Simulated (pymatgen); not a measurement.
# From the angles of a powder pattern to the lattice

The plot shows the powder lines of a cubic crystal, for Ag Kα radiation (0.5609 Å). The first eight lines stand at 2θ = 12.29°, 14.20°, 20.13°, 23.66°, 24.72°, 28.62°, 31.25° and 32.09°. What is the lattice, and how long is the edge of its cell?

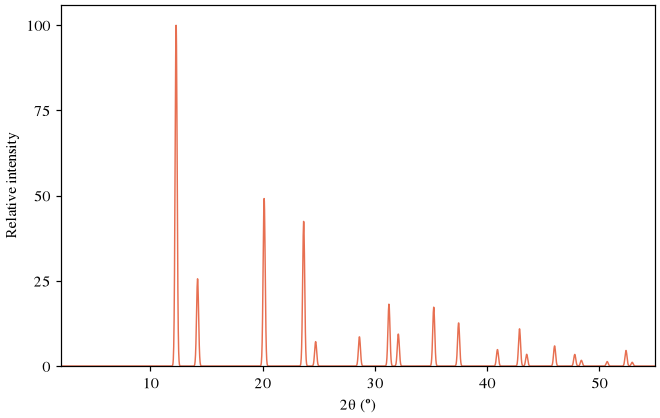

## Working

For a cubic cell sin² θ = λ²(h² + k² + l²)/(4a²), so the values of sin² θ stand to each other as sums of three squares. Divided by the first they become whole only when multiplied by 3:

| 2θ (°) | sin² θ | ratio to the first | × 3 | hkl | a (Å) |
| --- | --- | --- | --- | --- | --- |
| 12.29 | 0.01146 | 1.000 | 3 | 111 | 4.538 |
| 14.20 | 0.01528 | 1.333 | 4 | 200 | 4.538 |
| 20.13 | 0.03054 | 2.665 | 8 | 220 | 4.539 |
| 23.66 | 0.04203 | 3.668 | 11 | 311 | 4.537 |
| 24.72 | 0.04582 | 3.999 | 12 | 222 | 4.538 |
| 28.62 | 0.06109 | 5.332 | 16 | 400 | 4.538 |
| 31.25 | 0.07254 | 6.331 | 19 | 331 | 4.539 |
| 32.09 | 0.07639 | 6.667 | 20 | 420 | 4.538 |

The sums 3, 4, 8, 11, 12, 16, 19, 20 belong to indices that are all even or all odd ((111), (200), (220), (311), (222), (400), (331), (420)), which marks a face-centred lattice. Each line then gives a = λ√(h² + k² + l²)/(2 sin θ); the mean is 4.538 Å. The lines were computed for BP (space group F4̄3m) with a = 4.538 Å. Lines under 1 % of the strongest are left out.

Cost of the run (pymatgen, X-ray powder pattern, BP): 1.5 s of wall time on 1 thread of Arm Neoverse V1, shared host.
